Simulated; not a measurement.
# Preparing NaI (Fm-3m) as a host crystal, part 2 of 2

Aim: the runs on the perfect crystal NaI (Fm-3m) that a defect calculation needs first.

Plane-wave PAW DFT, PBEsol; relaxation of the host's cell and atoms; PAW set soft_1 (the session's first sound run).

So far. Step 3 (Dielectric tensors of the host): The electronic dielectric tensor is isotropic, 3.48. The static dielectric tensor is isotropic, 7.34. The relaxed cell has a = 6.403 Å (conventional setting).

## (4) Primitive cell on a dense mesh

A dense mesh gives the host's converged energy, against which the supercell's sampling is tested.

This step: plane-wave PAW DFT, PBEsol; single point of the host's primitive cell on a dense mesh; PAW set soft_1.

The input, dense/input.yaml:

```yaml
crystal:
  lattice:
    - [0.0, 3.2013026092, 3.2013026092]
    - [3.2013026092, 0.0, 3.2013026092]
    - [3.2013026092, 3.2013026092, 0.0]
  atoms:
    - { symbol: Na, position: [0.0, 0.0, 0.0] }
    - { symbol: I, position: [0.5, 0.5, 0.5] }
basis:
  ecutwfc: 420
  xc_grid: 2
hamiltonian:
  xc: pbesol
  pseudopotentials: { kind: paw, paw: { folder: soft_1 }, xc_functional: pbe }
kpoints:
  mp_grid: { grid: [8, 8, 8] }
scf:
  occupations: { method: fermi_dirac, width: 0.01 }
  max_iter: 80
```

The run is started by

```sh
> dft run input.yaml --threads 4 --pin off --max-ram 15073MiB --backend cpu --events-out ev --progress --plain --runs-dir out
```

Numbers of over 12 decimals in the logs are rounded to 6 here.

The program printed:

```text
[...]
Crystal: 2 atoms, lattice volume = 65.616 Å³
Basis set: ecut = 420 eV, 1243 PW (Γ), exchange–correlation on 64×64×64 points (8 copies of the dense FFT grid, shifted against one another)
Bands: 17, of which v1, the nominal top of the filled ones, is band 13 counted from 1 (12 counted from 0)
Symmetry: 48 space group operations
[...]
k-points: 29 of 512
[...]
SCF iter   1: F=—  HF=-8911.944346 eV  |F-HF|=—  |Δ(HF+E_count)|=         —  Δρ=6.09e-2  dr2=2.34e0  ethr=3.10e-3  ⟨swp⟩=6.9  Hψ=2756  notcnv=0
[...]
SCF iter   7: F=-8910.779311 eV  HF=-8910.779311 eV  |F-HF|=7.29e-10  |Δ(HF+E_count)|=   6.87e-8  Δρ=2.28e-6  dr2=1.36e-9  ethr=2.92e-10  ⟨swp⟩=1.0  Hψ=1450  notcnv=0
SCF 1 converged in 7 iterations: F = -8910.779311 eV  dr2 = 1.36e-9
[...]
SCF converged after 7 iterations
Free energy (F): -8910.779311 eV
[...]
Internal energy: -8910.779311 eV  (E = F + TS)
E sigma→0 (E₀):  -8910.779311 eV
Fermi energy:    5.065874 eV
[...]
```

Wall time 0.73 s (4 threads of Arm Neoverse V1, shared host); peak memory 0.31 GiB; 2.2 s of CPU time.

## (5) Self-consistent run

This step: plane-wave PAW DFT, PBEsol; single point of the defect-free supercell, a test of its k-points; PAW set soft_1.

System of this step: NaI (Fm-3m). The cell holds 54 atoms: 27 Na and 27 I. Cell: a = 13.582 Å, b = 13.582 Å, c = 13.582 Å, α = 60.0°, β = 60.0°, γ = 60.0°.

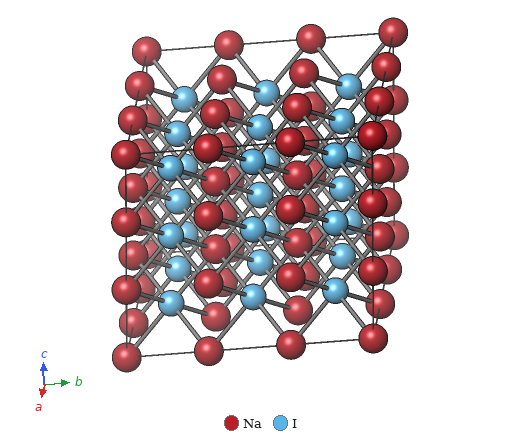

The cell of this step (sodium red, iodine blue). Bonds to atoms that aren't drawn are left out. Some periodic images of atoms are drawn too.

The input, pristine.sampling/input.yaml:

```yaml
crystal:
  lattice:
    - [0.0, 9.6039078277, 9.6039078277]
    - [9.6039078277, 0.0, 9.6039078277]
    - [9.6039078277, 9.6039078277, 0.0]
  atoms:
    - { symbol: Na, position: [0.0, 0.0, 0.0] }
    - { symbol: I, position: [0.1666666667, 0.1666666667, 0.1666666667] }
    - { symbol: Na, position: [0.0, 0.0, 0.3333333333] }
    - { symbol: I, position: [0.1666666667, 0.1666666667, 0.5] }
    - { symbol: Na, position: [0.0, 0.0, 0.6666666667] }
    - { symbol: I, position: [0.1666666667, 0.1666666667, 0.8333333333] }
    - { symbol: Na, position: [0.0, 0.3333333333, 0.0] }
    - { symbol: I, position: [0.1666666667, 0.5, 0.1666666667] }
    - { symbol: Na, position: [0.0, 0.3333333333, 0.3333333333] }
    - { symbol: I, position: [0.1666666667, 0.5, 0.5] }
    - { symbol: Na, position: [0.0, 0.3333333333, 0.6666666667] }
    - { symbol: I, position: [0.1666666667, 0.5, 0.8333333333] }
    - { symbol: Na, position: [0.0, 0.6666666667, 0.0] }
    - { symbol: I, position: [0.1666666667, 0.8333333333, 0.1666666667] }
    - { symbol: Na, position: [0.0, 0.6666666667, 0.3333333333] }
    - { symbol: I, position: [0.1666666667, 0.8333333333, 0.5] }
    - { symbol: Na, position: [0.0, 0.6666666667, 0.6666666667] }
    - { symbol: I, position: [0.1666666667, 0.8333333333, 0.8333333333] }
    - { symbol: Na, position: [0.3333333333, 0.0, 0.0] }
    - { symbol: I, position: [0.5, 0.1666666667, 0.1666666667] }
    - { symbol: Na, position: [0.3333333333, 0.0, 0.3333333333] }
    - { symbol: I, position: [0.5, 0.1666666667, 0.5] }
    - { symbol: Na, position: [0.3333333333, 0.0, 0.6666666667] }
    - { symbol: I, position: [0.5, 0.1666666667, 0.8333333333] }
    - { symbol: Na, position: [0.3333333333, 0.3333333333, 0.0] }
    - { symbol: I, position: [0.5, 0.5, 0.1666666667] }
    - { symbol: Na, position: [0.3333333333, 0.3333333333, 0.3333333333] }
    - { symbol: I, position: [0.5, 0.5, 0.5] }
    - { symbol: Na, position: [0.3333333333, 0.3333333333, 0.6666666667] }
    - { symbol: I, position: [0.5, 0.5, 0.8333333333] }
    - { symbol: Na, position: [0.3333333333, 0.6666666667, 0.0] }
    - { symbol: I, position: [0.5, 0.8333333333, 0.1666666667] }
    - { symbol: Na, position: [0.3333333333, 0.6666666667, 0.3333333333] }
    - { symbol: I, position: [0.5, 0.8333333333, 0.5] }
    - { symbol: Na, position: [0.3333333333, 0.6666666667, 0.6666666667] }
    - { symbol: I, position: [0.5, 0.8333333333, 0.8333333333] }
    - { symbol: Na, position: [0.6666666667, 0.0, 0.0] }
    - { symbol: I, position: [0.8333333333, 0.1666666667, 0.1666666667] }
    - { symbol: Na, position: [0.6666666667, 0.0, 0.3333333333] }
    - { symbol: I, position: [0.8333333333, 0.1666666667, 0.5] }
    - { symbol: Na, position: [0.6666666667, 0.0, 0.6666666667] }
    - { symbol: I, position: [0.8333333333, 0.1666666667, 0.8333333333] }
    - { symbol: Na, position: [0.6666666667, 0.3333333333, 0.0] }
    - { symbol: I, position: [0.8333333333, 0.5, 0.1666666667] }
    - { symbol: Na, position: [0.6666666667, 0.3333333333, 0.3333333333] }
    - { symbol: I, position: [0.8333333333, 0.5, 0.5] }
    - { symbol: Na, position: [0.6666666667, 0.3333333333, 0.6666666667] }
    - { symbol: I, position: [0.8333333333, 0.5, 0.8333333333] }
    - { symbol: Na, position: [0.6666666667, 0.6666666667, 0.0] }
    - { symbol: I, position: [0.8333333333, 0.8333333333, 0.1666666667] }
    - { symbol: Na, position: [0.6666666667, 0.6666666667, 0.3333333333] }
    - { symbol: I, position: [0.8333333333, 0.8333333333, 0.5] }
    - { symbol: Na, position: [0.6666666667, 0.6666666667, 0.6666666667] }
    - { symbol: I, position: [0.8333333333, 0.8333333333, 0.8333333333] }
basis:
  ecutwfc: 420
  xc_grid: 2
hamiltonian:
  xc: pbesol
  pseudopotentials: { kind: paw, paw: { folder: soft_1 }, xc_functional: pbe }
kpoints:
  mp_grid: { grid: [1, 1, 1], shift: [0.25, 0.25, 0.25] }
scf:
  occupations: { method: fermi_dirac, width: 0.01 }
  max_iter: 80
```

The program printed:

```text
[...]
Crystal: 54 atoms, lattice volume = 1771.634 Å³
Basis set: ecut = 420 eV, 34621 PW (Γ), exchange–correlation on 192×192×192 points (8 copies of the dense FFT grid, shifted against one another)
Bands: 405, of which v1, the nominal top of the filled ones, is band 351 counted from 1 (350 counted from 0)
Symmetry: 324 space group operations
k-points: 1
[...]
SCF iter   1: F=—  HF=-240621.248874 eV  |F-HF|=—  |Δ(HF+E_count)|=         —  Δρ=6.08e-2  dr2=6.22e1  ethr=3.10e-3  ⟨swp⟩=6.0  Hψ=1703  notcnv=0  defer=10
[...]
SCF iter   8: F=-240590.361813 eV  HF=-240590.361812 eV  |F-HF|=5.19e-7  |Δ(HF+E_count)|=   1.07e-5  Δρ=3.66e-6  dr2=2.42e-7  ethr=1.42e-10  ⟨swp⟩=3.0  Hψ=877  notcnv=0
SCF 1 converged in 8 iterations: F = -240590.361813 eV  dr2 = 2.42e-7
[...]
SCF converged after 8 iterations
Free energy (F): -240590.361813 eV
[...]
Internal energy: -240590.361813 eV  (E = F + TS)
E sigma→0 (E₀):  -240590.361813 eV
Fermi energy:    5.199583 eV
[...]
```

It took 16 s on 4 threads; peak memory 3.3 GiB.

This step gave:

- energy over dense mesh: 0.01258 eV/atom

## (6) Summary of results

```yaml
primitive_cell_vectors_lengths: 4.527, 4.527, 4.527 Å
electronic_dielectric_constant: 3.48
static_dielectric_constant: 7.34
gap_on_the_k_mesh_of_the_response_run_pbesol: 3.59 eV
energy_an_atom_at_one_point_at_less_that_on_the_dense_mesh: 0.013 eV
```

**Reading.** Step 2: The cell shrank by 1.6 % in volume. The k-mesh can miss the band edges, so this gap is an upper bound at this level. All at zero temperature.

[Logs are printed without paths, hosts, clocks, repeated set-up lines and the standing remarks that a program may print on its own settings, such as how far it seeks lower states.]

[Hosts, paths, dates, database ids (printed as entryN), source tags and the programs' standing remarks are cut or masked in the printed files.]

[Runs of the host that timed out are not shown.]

[For some hosts the program warned that the k-mesh of the response run may be too coarse for force constants and the static dielectric constant; such warnings are not always shown.]
